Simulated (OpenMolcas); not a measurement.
Multiconfigurational calculation for Tm³⁺

System: Tm³⁺, among 6 point charges of −1 e at 2.73 Å, trigonal antiprism (D3d), axial distortion 1.02, whose field is part of the energies.
Method: state-averaged SS-CASPT2, IPEA shift 0.25, imaginary shift 0.1 hartree, closed shells 5s 5p correlated, active space 12 electrons in the shell 4f, basis ANO-RCC-VDZP, DKH2 scalar Hamiltonian, spin-orbit coupling by RASSI with atomic mean-field integrals (OpenMolcas).

**The input**
```
&GATEWAY
Coord
1

Tm 0.0 0.0 0.0
Basis=ANO-RCC-VDZP
Group=XYZ
NoMove
AngMom=0.0 0.0 0.0
AMFI
XField
3 Angstrom 0
0.000000 2.258742 1.533292 -1.000000
1.956128 -1.129371 1.533292 -1.000000
1.956128 1.129371 -1.533292 -1.000000
&SEWARD
&RASSCF
FileOrb=start.orb
Symmetry=1
Spin=3
nActEl=12 0 0
Inactive=15 12
Ras2=0 7
CIRoot=21 21 1
SDav=21
CIMx=300
Iter=120 100
PrWF=0.3
OrbListing=Nothing
MaxOrb=0
>>> COPY $Project.JobIph JOB001
&RASSCF
FileOrb=start.orb
Symmetry=1
Spin=1
nActEl=12 0 0
Inactive=15 12
Ras2=0 7
CIRoot=28 28 1
SDav=28
CIMx=300
Iter=120 100
PrWF=0.3
OrbListing=Nothing
MaxOrb=0
CIOnly
>>> COPY $Project.JobIph JOB002
&RASSI
NrOfJobIphs=2 21 27
1 2 3 4 5 6 7 8 9 10 11 12 13 14 15 16 17 18 19 20 21
1 2 3 4 5 6 7 8 9 10 11 12 13 14 15 16 17 18 19 20 21 22 23 24 25 26 27
IphNames
JOB001
JOB002
EJob
SpinOrbit
DIPRint=1.0
SOCoupling=1000.0
Subsets=2
Property=9
'ANGMOM' 1 'ANGMOM' 2 'ANGMOM' 3 'MLTPL  1' 1 'MLTPL  1' 2 'MLTPL  1' 3
'AMFI' 1 'AMFI' 2 'AMFI' 3
SOProperty=3
'ANGMOM' 1 'ANGMOM' 2 'ANGMOM' 3
>>> COPY JOB001 $Project.JobIph
&CASPT2
Multistate=21 1 2 3 4 5 6 7 8 9 10 11 12 13 14 15 16 17 18 19 20 21
NoMult
Frozen=14 9
IPEA=0.25
Imaginary=0.1
MaxIter=60
WThr=0.0 0.3 0.05
PrWF=0.5
NoMix
>>> COPY JOB002 $Project.JobIph
&CASPT2
Multistate=27 1 2 3 4 5 6 7 8 9 10 11 12 13 14 15 16 17 18 19 20 21 22
23 24 25 26 27
NoMult
Frozen=14 9
IPEA=0.25
Imaginary=0.1
MaxIter=60
WThr=0.0 0.3 0.05
PrWF=0.5
NoMix
```

The file start.orb holds starting orbitals from an earlier step. A driver script formed the levels outside the program, from RASSI's spin-orbit matrix and the CASPT2 energies (for multi-state variants, the effective Hamiltonian), averaged over the components of each term or state. The log and the time are those of the CASPT2 step.

Hardware: 1 CPU thread, shared host.

**Output (extracts)**
```
--- CASPT2 ---
Orbital specifications:
      -----------------------

      Symmetry species                           1   2
                                                ag  au
      Frozen orbitals                           14   9
      Inactive orbitals                          1   3
      Active orbitals                            0   7
      Secondary orbitals                        21  13
      Deleted orbitals                           0   0
      Number of basis functions                 36  32
Type of calculation                        SS-CASPT2
      Fock operator                              state-specific
      IPEA shift                                 0.25
      Real shift                                 0.00
      Imaginary shift                            0.10
      The input orbitals will be transformed to quasi-canonical
Reference energy:      -13556.8626348274
      E2 (Non-variational):      -0.8340638257
      Shift correction:          -0.0002360179
      E2 (Variational):          -0.8342998436
      Total energy:          -13557.6969346710
      Residual norm:              0.0000000514
      Reference weight:           0.88798
      Contributions to the CASPT2 correlation energy
      Active & Virtual Only:         -0.4211227723
      One Inactive Excited:          -0.2673182126
      Two Inactive Excited:          -0.1456228407
Reference energy:      -13556.8626348274
      E2 (Non-variational):      -0.8340447287
      Shift correction:          -0.0002359766
      E2 (Variational):          -0.8342807054
      Total energy:          -13557.6969155328
      Residual norm:              0.0000000518
      Reference weight:           0.88799
      Contributions to the CASPT2 correlation energy
      Active & Virtual Only:         -0.4211162231
      One Inactive Excited:          -0.2673057076
      Two Inactive Excited:          -0.1456227980
::    CASPT2 Root  1     Total energy: -13557.69693467
::    CASPT2 Root  2     Total energy: -13557.69691553
::    CASPT2 Root  3     Total energy: -13557.69638763
::    CASPT2 Root  4     Total energy: -13557.69648299
::    CASPT2 Root  5     Total energy: -13557.69623814
::    CASPT2 Root  6     Total energy: -13557.69566888
::    CASPT2 Root  7     Total energy: -13557.69591976
::    CASPT2 Root  8     Total energy: -13557.69589445
::    CASPT2 Root  9     Total energy: -13557.69588736
::    CASPT2 Root 10     Total energy: -13557.69603464
::    CASPT2 Root 11     Total energy: -13557.69585257
::    CASPT2 Root 12     Total energy: -13557.66642946
::    CASPT2 Root 13     Total energy: -13557.66645071
::    CASPT2 Root 14     Total energy: -13557.66652556
::    CASPT2 Root 15     Total energy: -13557.66612051
::    CASPT2 Root 16     Total energy: -13557.66632928
::    CASPT2 Root 17     Total energy: -13557.66611831
::    CASPT2 Root 18     Total energy: -13557.66628605
::    CASPT2 Root 19     Total energy: -13557.54690582
::    CASPT2 Root 20     Total energy: -13557.54645286
::    CASPT2 Root 21     Total energy: -13557.54623435
--- CASPT2 ---
Orbital specifications:
      -----------------------

      Symmetry species                           1   2
                                                ag  au
      Frozen orbitals                           14   9
      Inactive orbitals                          1   3
      Active orbitals                            0   7
      Secondary orbitals                        21  13
      Deleted orbitals                           0   0
      Number of basis functions                 36  32
Type of calculation                        SS-CASPT2
      Fock operator                              state-specific
      IPEA shift                                 0.25
      Real shift                                 0.00
      Imaginary shift                            0.10
      The input orbitals will be transformed to quasi-canonical
Reference energy:      -13556.8215291022
      E2 (Non-variational):      -0.8323304486
      Shift correction:          -0.0002365709
      E2 (Variational):          -0.8325670195
      Total energy:          -13557.6540961217
      Residual norm:              0.0000001888
      Reference weight:           0.88848
      Contributions to the CASPT2 correlation energy
      Active & Virtual Only:         -0.4203239026
      One Inactive Excited:          -0.2663869414
      Two Inactive Excited:          -0.1456196045
Reference energy:      -13556.8215291022
      E2 (Non-variational):      -0.8322989638
      Shift correction:          -0.0002365216
      E2 (Variational):          -0.8325354854
      Total energy:          -13557.6540645876
      Residual norm:              0.0000001887
      Reference weight:           0.88849
      Contributions to the CASPT2 correlation energy
      Active & Virtual Only:         -0.4203251369
      One Inactive Excited:          -0.2663554592
      Two Inactive Excited:          -0.1456183677
::    CASPT2 Root  1     Total energy: -13557.65409612
::    CASPT2 Root  2     Total energy: -13557.65406459
::    CASPT2 Root  3     Total energy: -13557.65395455
::    CASPT2 Root  4     Total energy: -13557.65289449
::    CASPT2 Root  5     Total energy: -13557.65294342
::    CASPT2 Root  6     Total energy: -13557.65274907
::    CASPT2 Root  7     Total energy: -13557.65391763
::    CASPT2 Root  8     Total energy: -13557.65381345
::    CASPT2 Root  9     Total energy: -13557.65225723
::    CASPT2 Root 10     Total energy: -13557.58076450
::    CASPT2 Root 11     Total energy: -13557.58052310
::    CASPT2 Root 12     Total energy: -13557.58012676
::    CASPT2 Root 13     Total energy: -13557.58004440
::    CASPT2 Root 14     Total energy: -13557.58025345
::    CASPT2 Root 15     Total energy: -13557.55116337
::    CASPT2 Root 16     Total energy: -13557.55120252
::    CASPT2 Root 17     Total energy: -13557.54807053
::    CASPT2 Root 18     Total energy: -13557.54755949
::    CASPT2 Root 19     Total energy: -13557.55166919
::    CASPT2 Root 20     Total energy: -13557.55159662
::    CASPT2 Root 21     Total energy: -13557.55199279
::    CASPT2 Root 22     Total energy: -13557.55200534
::    CASPT2 Root 23     Total energy: -13557.55001021
::    CASPT2 Root 24     Total energy: -13557.55024771
::    CASPT2 Root 25     Total energy: -13557.54742071
::    CASPT2 Root 26     Total energy: -13557.54737449
::    CASPT2 Root 27     Total energy: -13557.54889622
```

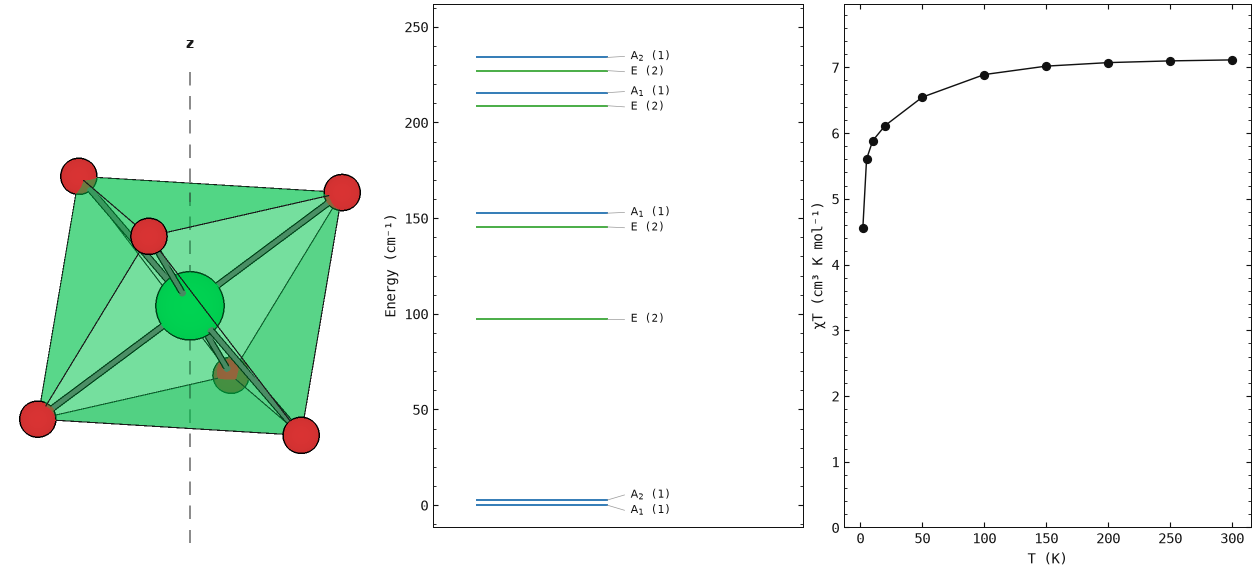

Figure 1. Tm³⁺ (4f¹²) among 6 point charges of −1 e at 2.73 Å, arranged as: trigonal antiprism (D3d), axial distortion 1.02, with its levels and susceptibility. Labels give the representation in O, Td, D4 or D3 as the site allows (double group for half-integer spin) where it could be assigned and, in brackets, the degeneracy; spin-free states, where drawn, share the zero of the spin-orbit levels. Powder susceptibility by Van Vleck's formula. The ground level is A₁, non-degenerate, 99 % from states of spin multiplicity 3 (of the 28 states of multiplicity 1, 27 enter the spin-orbit step), effective J = 6.00, with |mJ| = 6 the largest share (93 %). The next level lies at 2.6 cm⁻¹ (A₂). The lowest J multiplet spreads over 234 cm⁻¹. χT is 4.56 cm³ K mol⁻¹ at 2 K and 7.11 at 300 K, an effective moment of 7.54 μB.

**Summary**

- outcome: converged
- energy of the lowest spin-free term: −13557.69693 hartree
- energy of the lowest spin-orbit level: −13557.72906 hartree
- CASPT2 correlation energy: −0.8343 hartree
- largest spread among components of a term: 53.0 cm⁻¹
- lowest reference weight: 0.885
- wall time: 6.4 s

**Notes**

The components of ¹E, which symmetry makes degenerate, are split by 53 cm⁻¹ in CASPT2, and those of 1 more by over 50 cm⁻¹. This is an artefact; the levels of such states rest on averages and are uncertain by about as much. Caveats: point charges have no covalency.
